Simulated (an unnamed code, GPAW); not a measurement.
# Polarisability and absorbance of two-dimensional BiAsP2 (model structure), part 2 of 2

Wanted: the polarisability per area and the absorbance of a BiAsP2 (model structure) sheet. The cell was made here by substitution or stacking, whether or not such a phase is known. The cell is first relaxed with the unnamed code.

GPAW 26.7.0; DFT, LDA, plane-wave PAW (GPAW data sets), scalar-relativistic, RPA, optical limit.

So far: The starting structure; Relaxation.

## (3) Ground state

The self-consistent density comes first; it also tells whether there is a gap, which decides the occupations and the need for a Drude term.

This step: DFT, LDA, plane-wave PAW (GPAW data sets), scalar-relativistic, ground state (GPAW 26.7.0).

The cell differs from the one that the last finished run ended in (c 28.848 → 18.386 Å).

gs.py reads:

```python
from ase import Atoms
from ase.dft.bandgap import bandgap
from gpaw import GPAW, PW, FermiDirac

atoms = Atoms(['Bi', 'As', 'P', 'P'],
              cell=[[4.245141605100, 0.000000000000, 0.000000000000],
                    [0.000000000000, 3.746385666100, 0.000000000000],
                    [0.000000000000, 0.000000000000, 18.386144490000]],
              scaled_positions=[[0.619805693700, 0.500000000000, 0.573224780800],
                                [0.476657399200, 0.500000000000, 0.427144286800],
                                [0.041723513100, 1.000000000000, 0.543536850300],
                                [0.116498604000, 0.000000000000, 0.426775219200]],
              pbc=[True, True, False])
atoms.calc = GPAW(mode=PW(400), xc='LDA', kpts={'size': (5, 6, 1), 'gamma': True},
                  occupations=FermiDirac(0.05), maxiter=150, txt='gs.txt')
print('energy (eV)', atoms.get_potential_energy())
print('Fermi level (eV)', atoms.calc.get_fermi_level())
print('valence electrons', atoms.calc.get_number_of_electrons())
print('gap (eV)', bandgap(atoms.calc, output=None)[0])
print('direct gap (eV)', bandgap(atoms.calc, direct=True, output=None)[0])
atoms.calc.write('gs.gpw')
```

On the command line:

```bash
$ OMP_NUM_THREADS=1 python gs.py
```

Numbers of over 12 decimals in the logs are rounded to 6 here.

Log:

```text
__  _  _
 | _ |_)|_||  |
 |__||  | ||/\| - 26.7.0

Versions:
  Python: 3.12.14
  ASE:    3.29.0
  Numpy:  2.5.5
  Scipy:  1.18.1
  Libxc:  7.0.0

Input parameters:
  mode=PW(ecut=400.0),
  kpts=MonkhorstPack(size=(5, 6, 1), gamma=True),
  maxiter=150,
  occupations=Occupations(name='fermi-dirac', width=0.05, fixmagmom=False),
  xc=XC(name='LDA')

Diagonalizing LCAO Hamiltonian
Converting LCAO to pw mode
   .---------.
  /|         |
 * |         |
 | |         |
 | |         |
 | |         |
 | |         |
 | |         |
 | |         |
 | |         |
 | |         |
 | |    Bi   |
 P |         |
 | |         |
 | |   As    |
 |P|         |
 | |         |
 | |         |
 | |         |
 | |         |
 | |         |
 | |         |
 | |         |
 | .---------.
 |/         /
 *---------*

Atoms  # Å, Bohr magnetons
|   | symbol |        x |        y |         z |    initial magnetic moments |
| 0 |     Bi | 2.631163 | 1.873193 | 10.539394 | ( 0.0000,  0.0000,  0.0000) |
| 1 |     As | 2.023478 | 1.873193 |  7.853537 | ( 0.0000,  0.0000,  0.0000) |
| 2 |      P | 0.177122 | 3.746386 |  9.993547 | ( 0.0000,  0.0000,  0.0000) |
| 3 |      P | 0.494553 | 0.000000 |  7.846751 | ( 0.0000,  0.0000,  0.0000) |

Unit cell  # Å
| periodic |        x |        y |         z |   lengths |    angles |
|      yes | 4.245142 | 0.000000 |  0.000000 |  4.245142 | 90.000000 |
|      yes | 0.000000 | 3.746386 |  0.000000 |  3.746386 | 90.000000 |
|       no | 0.000000 | 0.000000 | 18.386144 | 18.386144 | 90.000000 |

Number of symmetries: 2
Symmetry operations  # r_c * U_cc + t_c -> r_c
|   | kind |            matrix            |
| 0 |  E   |  1, 0, 0,  0, 1, 0,  0, 0, 1 |
| 1 |  σ   |  1, 0, 0,  0,-1, 0,  0, 0, 1 |

BZ-sampling:
  Number of BZ points: 30
  Number of IBZ points: 12

  Monkhorst-Pack size: [5, 6, 1]
  Monkhorst-Pack shift: [0.0, 0.083333, 0.0]

K-points  # in reciprocal-cell coordinates
|     |                                coordinates |     weight |
|   0 | (  0.00000000,   0.00000000,   0.00000000) | 0.03333333 |
|   1 | (  0.00000000,   0.16666667,   0.00000000) | 0.06666667 |
|   2 | (  0.00000000,   0.33333333,   0.00000000) | 0.06666667 |
|   3 | (  0.00000000,   0.50000000,   0.00000000) | 0.03333333 |
|   4 | (  0.20000000,   0.00000000,   0.00000000) | 0.06666667 |
|   5 | (  0.20000000,   0.16666667,   0.00000000) | 0.13333333 |
|   6 | (  0.20000000,   0.33333333,   0.00000000) | 0.13333333 |
|   7 | (  0.20000000,   0.50000000,   0.00000000) | 0.06666667 |
|   8 | (  0.40000000,   0.00000000,   0.00000000) | 0.06666667 |
|   9 | (  0.40000000,   0.16666667,   0.00000000) | 0.13333333 |
| ... |                                            |            |
|  11 | (  0.40000000,   0.50000000,   0.00000000) | 0.06666667 |

Plane wave coefficients: 5352
Cutoff: 400.0 eV

Spin-components: 1 (collinear spins)
Bands:           21
Projectors:      21
Spin-degeneracy: 2
Datatype:        complex128

Parallelization:
  kpt:    1
  domain: 1
  band:   1

Density:
  Valence electrons: 30.0
  Components: 1
  Grid points: [20 18 90]
  Charge: 0.0  # |e|

Potential:
  Grid points: [20 18 90]

species:
  Bi:
    name:    Bismuth
    id:
    Z:       83.0
    valence: 15
    core:    68
    charge:  0.0  # [|e|]
    compensation charges:
      type: gauss
      rc: 0.38  # [Å]
      lmax: 2
    cutoffs:
      filter: 2.23  # [Å]
      core: 2.33  # [Å]
    projectors
    | kind |    occ | energy [eV] | rcut [Å] |
    |   6s |  2.000 |     -14.665 |    1.286 |
    |   6p |  3.000 |      -4.777 |    1.275 |
    |   5d | 10.000 |     -27.225 |    1.349 |
    |    s |        |      12.546 |    1.286 |
    |    p |        |      22.434 |    1.275 |
    |    d |        |      -0.013 |    1.349 |

    Using partial waves for Bi as LCAO basis

  As:
    name:    Arsenic
    id:
    Z:       33.0
    valence: 5
    core:    28
    charge:  0.0  # [|e|]
    compensation charges:
      type: gauss
      rc: 0.33  # [Å]
      lmax: 2
    cutoffs:
      filter: 1.87  # [Å]
      core: 2.96  # [Å]
    projectors
    | kind |    occ | energy [eV] | rcut [Å] |
    |   4s |  2.000 |     -14.691 |    1.058 |
    |   4p |  3.000 |      -5.342 |    1.058 |
    |    s |        |      12.520 |    1.058 |
    |    p |        |      21.869 |    1.058 |
    |    d |        |       0.000 |    1.058 |

    Using partial waves for As as LCAO basis

  P:
    name:    Phosphorus
    id:
    Z:       15.0
    valence: 5
    core:    10
    charge:  0.0  # [|e|]
    compensation charges:
      type: gauss
      rc: 0.30  # [Å]
      lmax: 2
    cutoffs:
      filter: 1.69  # [Å]
      core: 1.81  # [Å]
    projectors
    | kind |    occ | energy [eV] | rcut [Å] |
    |   3s |  2.000 |     -14.015 |    0.953 |
    |   3p |  3.000 |      -5.596 |    0.953 |
    |    s |        |      13.197 |    0.953 |
    |    p |        |      21.615 |    0.953 |
    |    d |        |       0.000 |    0.953 |

    Using partial waves for P as LCAO basis

Reference energy: -664503.467113  # eV

eigensolver:
  PPCG
  Converge bands: occupied
  niter=2

density mixing:
  MSR1-Mixer
  Pratt-step length: 0.05
  Maximum mixing coefficient: 0.75
  Old densities: 10
  SVD Regularization: 0.005
  Good broyden scale: 1.0
  Trust region scale: 1.0
  Backstep threshold: 4.0
  History deletion threshold: 6.0
  Fourier metric: weight=20.0, sigma=0.015

occupation numbers:
  Fermi-Dirac:
    width: 0.0500  # eV

poisson solver:
  ecut: 3200.0  # eV

xc functional:
  name: None

convergence criteria:
- Maximum [total energy] change in last 3 cyles: 0.0005 eV / valence electron
- Maximum integral of absolute [dens]ity change: 0.0001 electrons / valence electron
- Maximum integral of absolute [eigenst]ate change: 4e-08 eV^2 / valence electron
maximum number of iterations: 150

SCF iterations
|iter     |      energy | eigst |  dens |
|iter:   1||  -22.229639 | -0.08 |       |
|iter:   2||  -22.161938 | -1.65 | -1.16 |
|iter:   3||  -22.140218 | -1.96 | -1.21 |
|iter:   4||  -21.913649 | -2.12 | -1.41 |
|iter:   5||  -21.882123 | -2.89 | -1.75 |
|iter:   6||  -21.879229 | -3.73 | -2.20 |
|iter:   7||  -21.879315c| -4.52 | -2.89 |
|iter:   8||  -21.879321c| -5.33 | -3.45 |
|iter:   9||  -21.879325c| -6.05 | -3.89 |
|iter:  10||  -21.879327c| -6.58 | -4.44c|
|iter:  11||  -21.879327c| -7.35 | -4.87c|
|iter:  12||  -21.879327c| -7.52c| -5.13c|

Converged in 12 steps
Energy contributions relative to reference atoms: (reference = -664503.467113)

Energy contributions:
  Kinetic:          39.345554
  Coulomb:         -37.095817
  Zero:             -1.425969
  External:          0.000000
  Xc:              -22.702660
  Entropy:          -0.000871
  Spinorbit:         0.000000
  ----------------------------
  Free energy:     -21.879762
  Extrapolated:    -21.879327

dipole moment: (-13.951353, -0.008717, 0.107492)  # |e|*Ang

Fermi level: -0.630
Eigenvalues  # (at kpt = [0.000, 0.000, 0.000])
| band index |      eig [eV] | occ [0-2] |
|          0 |       -24.024 |     2.000 |
|        ... |               |           |
|          7 |        -9.993 |     2.000 |
|          8 |        -6.654 |     2.000 |
|          9 |        -5.436 |     2.000 |
|         10 |        -5.070 |     2.000 |
|         11 |        -4.706 |     2.000 |
|         12 |        -2.800 |     2.000 |
|         13 |        -2.482 |     2.000 |
|         14 |        -1.626 |     2.000 |
|         15 |        -0.425 |     0.033 |
|         16 |         0.302 |     0.000 |
|         17 |         2.039 |     0.000 |
|         18 |         2.509 |     0.000 |
|         19 |         2.573 |     0.000 |
|         20 |         3.385 |     0.000 |

Gap: 0.427 eV
Transition (v -> c):
  (s=0, k=8, n=14, [0.40, 0.00, 0.00]) -> (s=0, k=0, n=15, [0.00, 0.00, 0.00])
Direct/indirect transitions are different
Direct gap: 0.557 eV
Transition at: (s=0, k=8, n=14, [0.40, 0.00, 0.00])
vacuum-level: 3.368  # V

--- standard output ---
energy (eV) -21.879327
Fermi level (eV) -0.629550
valence electrons 30.0
gap (eV) 0.426607
direct gap (eV) 0.556951
```

Numbers from this step:

* energy: -21.88 eV
* Fermi energy: -0.6295 eV
* gap on the k-mesh: 0.4266 eV
* direct gap on the mesh: 0.5570 eV
* electrons: 30

There is a gap, 0.43 eV on this mesh (points off the mesh can give less), so no carriers' term is needed.

## (4) Bands for the response

At the fixed density, many empty bands are solved on the mesh of the response, since the spectrum sums over them.

This step: DFT, LDA, plane-wave PAW (GPAW data sets), scalar-relativistic, bands at fixed density (GPAW 26.7.0).

nscf.py reads:

```python
from ase.dft.bandgap import bandgap
from gpaw import GPAW, FermiDirac

calc = GPAW('gs.gpw').fixed_density(kpts={'size': (16, 18, 1), 'gamma': True}, nbands=69, convergence={'bands': 63},
                                    occupations=FermiDirac(0.001), txt='nscf.txt')
print('gap (eV)', bandgap(calc, output=None)[0])
print('direct gap (eV)', bandgap(calc, direct=True, output=None)[0])
print('top band over the Fermi level (eV)', min(calc.get_eigenvalues(kpt=k)[62] for k in range(len(calc.get_ibz_k_points()))) - calc.get_fermi_level())
calc.write('full.gpw', mode='all')
```

On the command line:

```bash
$ OMP_NUM_THREADS=1 python nscf.py
```

Log:

```text
Diagonalizing LCAO Hamiltonian
Converting LCAO to pw mode
convergence criteria:
- Maximum integral of absolute [eigenst]ate change: 4e-08 eV^2 / valence electron
maximum number of iterations: 150

SCF iterations
|iter     |      energy | eigst |  dens |
|iter:   1||             | +3.48 |       |
|iter:   2||             | +2.12 |       |
|iter:   3||             | +1.04 |       |
|iter:   4||             | -0.16 |       |
|iter:   5||             | -1.03 |       |
|iter:   6||             | -1.74 |       |
|iter:   7||             | -2.31 |       |
|iter:   8||             | -2.88 |       |
|iter:   9||             | -3.41 |       |
|iter:  10||             | -3.96 |       |
|iter:  11||             | -4.47 |       |
|iter:  12||             | -4.99 |       |
|iter:  13||             | -5.45 |       |
|iter:  14||             | -5.91 |       |
|iter:  15||             | -6.29 |       |
|iter:  16||             | -6.65 |       |
|iter:  17||             | -6.93 |       |
|iter:  18||             | -7.15 |       |
|iter:  19||             | -7.35 |       |
|iter:  20||             | -7.55c|       |
SCF steps: 20
  __  _  _
 | _ |_)|_||  |
 |__||  | ||/\| - 26.7.0

Versions:
  Python: 3.12.14
  ASE:    3.29.0
  Numpy:  2.5.5
  Scipy:  1.18.1
  Libxc:  7.0.0

Input parameters:
  mode=PW(ecut=400.0),
  convergence={'bands': 63},
  gpts=array([20, 18, 90]),
  kpts=MonkhorstPack(size=(16, 18, 1), gamma=True),
  maxiter=150,
  nbands=69,
  occupations=Occupations(name='fermi-dirac', width=0.001, fixmagmom=False),
  parallel={},
  xc=XC(name='LDA')

--- standard output ---
gap (eV) 0.305181
direct gap (eV) 0.321215
top band over the Fermi level (eV) 16.395556
```

Numbers from this step:

| Quantity | Value |
| --- | --- |
| gap on the k-mesh | 0.3052 eV |
| direct gap on the mesh | 0.3212 eV |

## (5) Dielectric function, RPA

Transitions between filled and empty bands, summed over the zone, give the optical response, so mesh, band count and broadening shape it.

The induced potential is part of this response.

This step: DFT, LDA, plane-wave PAW (GPAW data sets), scalar-relativistic, RPA, optical limit (GPAW 26.7.0).

df.py reads:

```python
from gpaw.response.df import DielectricFunction

df = DielectricFunction('full.gpw', frequencies={'type': 'nonlinear', 'domega0': 0.03, 'omega2': 8},
                        ecut=80,
                        eta=0.05,
                        nbands=63,
                        truncation='2D',
                        txt='df.txt')
for direction in ['x', 'y', 'z']:
    df.get_polarizability(xc='RPA', direction=direction, filename=f'df_{direction}.csv')
```

On the command line:

```bash
$ OMP_NUM_THREADS=1 python df.py
```

Log:

```text
Using integrator: PointIntegrator
NonLinearFrequencyDescriptor(from 0.000 to 41.107 eV, 439 points)
Nonperiodic BCs:  [False False  True]
Using integrator: PointIntegrator
NonLinearFrequencyDescriptor(from 0.000 to 41.107 eV, 439 points)
Nonperiodic BCs:  [False False  True]

Calculating chi0 body with:
    Ground state adapter containing:
    Number of spins: 1
    Number of kpoints: 288
    Number of irreducible kpoints: 90
    Number of completely occupied states: 15
    Number of partially occupied states: 15

    Linear response parametrization:
    q_c: [0.0, 0.0, 0.0]
    Number of frequency points: 439
    Planewave cutoff: 80.0
    Number of bands: 63
    Number of planewaves: 469
    Broadening (eta): 0.05

Integrating chi0 body.

Symmetries of q_c:
    Direct symmetries (Uq -> q): 2
    Indirect symmetries (TUq -> q): 2
In total 4 allowed symmetries.

90 groups of equivalent kpoints. 68.75% reduction.

Integral kind: spectral function

Calculating chi0 optical extensions with:
    Ground state adapter containing:
    Number of spins: 1
    Number of kpoints: 288
    Number of irreducible kpoints: 90
    Number of completely occupied states: 15
    Number of partially occupied states: 15

    Linear response parametrization:
    Number of frequency points: 439
    Planewave cutoff: 80.0
    Number of bands: 63
    Number of planewaves: 469
    Broadening (eta): 0.05
Integrating chi0 head and wings.

Symmetries of q_c:
    Direct symmetries (Uq -> q): 2
    Indirect symmetries (TUq -> q): 2
In total 4 allowed symmetries.

90 groups of equivalent kpoints. 68.75% reduction.

Integral kind: spectral function wings
```

Read-outs, printed or worked out from the files:

| Property | Result |
| --- | --- |
| static polarisability along x | 21.29 Å |

Some rows of df_x.csv (energy; Re and Im without local fields; Re and Im with them):

```text
0.000000, 23.617068, -0.000000, 21.289398, -0.000000
0.460735, 8.857683, 4.133080, 6.945031, 3.948042
0.943989, 7.652014, 7.616143, 6.550085, 7.450553
1.451455, 16.051431, 10.855660, 14.499157, 9.877706
1.984998, 6.905502, 26.314940, 10.620231, 20.344652
2.546682, -0.368863, 12.719973, 0.485641, 10.824964
3.138794, -3.146381, 10.029340, -1.990259, 10.324847
3.763875, -3.967687, 7.178025, -3.115068, 6.806511
4.424758, -2.668618, 4.791033, -2.335866, 4.209970
5.124608, -3.202550, 3.687892, -2.786803, 3.526888
5.866977, -2.390014, 2.097744, -2.221535, 1.999223
6.655862, -2.042379, 1.767725, -1.937418, 1.653796
7.495775, -1.576039, 1.567979, -1.388293, 1.364943
8.391833, -1.678996, 1.748926, -1.190543, 1.439893
9.349861, -1.597748, 1.038232, -1.252100, 1.057499
10.376517, -1.348712, 0.617928, -1.123801, 0.651496
11.479449, -1.047287, 0.523340, -0.824780, 0.517302
12.667487, -0.944199, 0.319519, -0.788127, 0.437884
13.950874, -0.753634, 0.242206, -0.665115, 0.321634
15.341572, -0.658857, 0.174743, -0.583752, 0.242769
```

The absorbance of the free sheet has structure finer than the step of the table below, so its rows give means over 1 eV, whole bins alone (the curve runs from 0 to 16.3 eV). Peaks (eV: height): E ∥ x 0.3: 4.97, 0.9: 4.89, 2.1: 21.6, 2.7: 17.8, 3.1: 17.0, 3.7: 15.6; E ∥ y 0.9: 9.27, 1.1: 8.09, 2.0: 23.2, 2.5: 18.9, 3.1: 18.2, 4.3: 15.4, 5.0: 14.4.

Sum at mesh points, not converged in k; values under the direct gap are tails of Lorentzian lines. Table of absorbance of the free sheet by photon energy; means over each step:

| photon energy (eV) | E ∥ x (%) | E ∥ y (%) |
| --- | --- | --- |
| 1 | 3.64 | 5.21 |
| 2 | 14.7 | 17.6 |
| 3 | 15.2 | 15.2 |
| 4 | 12.6 | 13.6 |
| 5 | 10.6 | 12.0 |
| 6 | 7.48 | 8.06 |
| 7 | 6.34 | 6.78 |
| 8 | 6.17 | 6.08 |
| 9 | 6.20 | 5.02 |
| 10 | 4.58 | 3.39 |
| 11 | 3.74 | 2.89 |
| 12 | 3.76 | 2.37 |
| 13 | 3.23 | 2.26 |
| 14 | 2.86 | 1.96 |
| 15 | 2.37 | 1.75 |

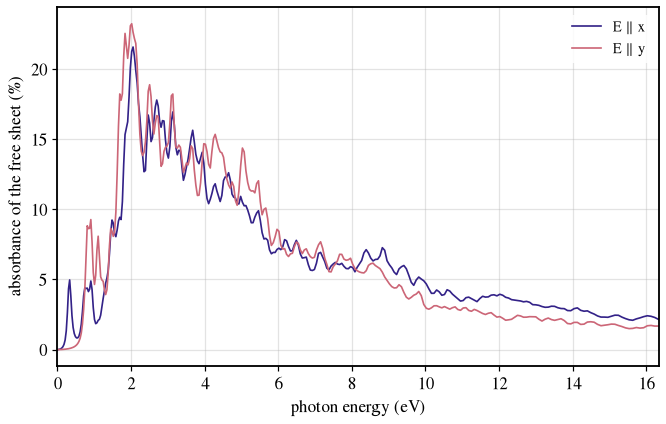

Absorbance of the free sheet, plotted against photon energy.

The Im polarisability per area has structure finer than the step of the table below, so its rows give means over 1 eV, whole bins alone (the curve runs from 0 to 16.3 eV). Peaks (eV: height): E ∥ x 0.3: 24.5, 0.7: 9.70, 2.1: 21.4, 2.5: 12.9; E ∥ y 0.8: 18.8, 1.1: 12.5, 1.8: 25.5, 2.5: 14.8.

Sum at mesh points, not converged in k; values under the direct gap are tails of Lorentzian lines. Table of Im polarisability per area by photon energy; means over each step:

| photon energy (eV) | E ∥ x (Å) | E ∥ y (Å) | E ∥ z (Å) |
| --- | --- | --- | --- |
| 1 | 5.85 | 8.59 | 0.00194 |
| 2 | 13.8 | 17.5 | 0.00606 |
| 3 | 9.62 | 9.66 | 0.00997 |
| 4 | 5.79 | 6.25 | 0.0301 |
| 5 | 3.78 | 4.35 | 0.0523 |
| 6 | 2.13 | 2.33 | 0.0552 |
| 7 | 1.53 | 1.65 | 0.0597 |
| 8 | 1.29 | 1.28 | 0.0838 |
| 9 | 1.16 | 0.931 | 0.148 |
| 10 | 0.759 | 0.554 | 0.142 |
| 11 | 0.556 | 0.426 | 0.141 |
| 12 | 0.512 | 0.319 | 0.220 |
| 13 | 0.404 | 0.280 | 0.243 |
| 14 | 0.331 | 0.225 | 0.261 |
| 15 | 0.255 | 0.187 | 0.454 |

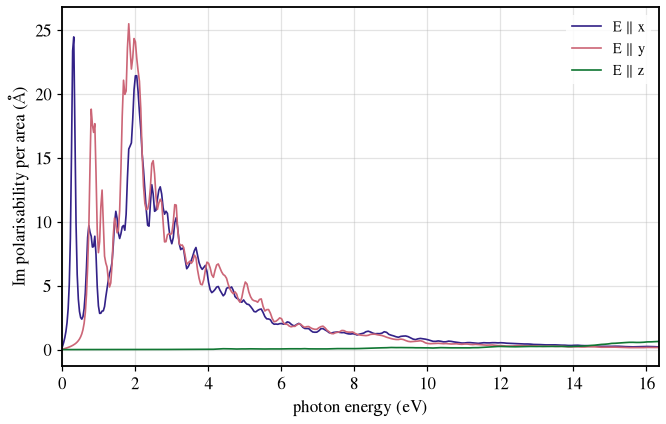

Im polarisability per area against photon energy.

## (6) Summary of results

| Property | Result |
| --- | --- |
| static polarisability along x | 21.3 Å |

What this shows: At this level (LDA, RPA) the BiAsP2 sheet has a static in-plane polarisability of 21.29 Å and absorbs 16.4 % of green light at normal incidence (E ∥ x). On the mesh the gap is 0.31 eV and the least direct gap 0.32 eV. Excitons and phonon-assisted transitions are missing; LDA gaps are as a rule too small, which pulls the onset down and the polarisability up, while the missing spin-orbit coupling works the other way with such heavy atoms. Spin-orbit coupling is left out although heavy atoms are present. The curves end at 16 eV, about where the summed bands run out. GPAW gives the polarisability directly, with the Coulomb interaction cut off across the sheet. The sum runs over mesh points 0.09 Å⁻¹ apart with no interpolation, so peaks are partly noise of the mesh; over so small a direct gap single mesh points weigh heavily, so ε∞, n and their changes from run to run can be far off. Besides steps told in other documents, this task had 1 step that ran out of time; those not told in a step above aren't shown.

[Machine, clock and banner lines and Python warnings are left out of the logs.]

[Logs are printed without paths, hosts, clocks, repeated set-up lines and the standing remarks that a program may print on its own settings, such as how far it seeks lower states.]

[Hosts, paths, dates, database ids (printed as entryN), source tags and the programs' standing remarks are cut or masked in the printed files.]
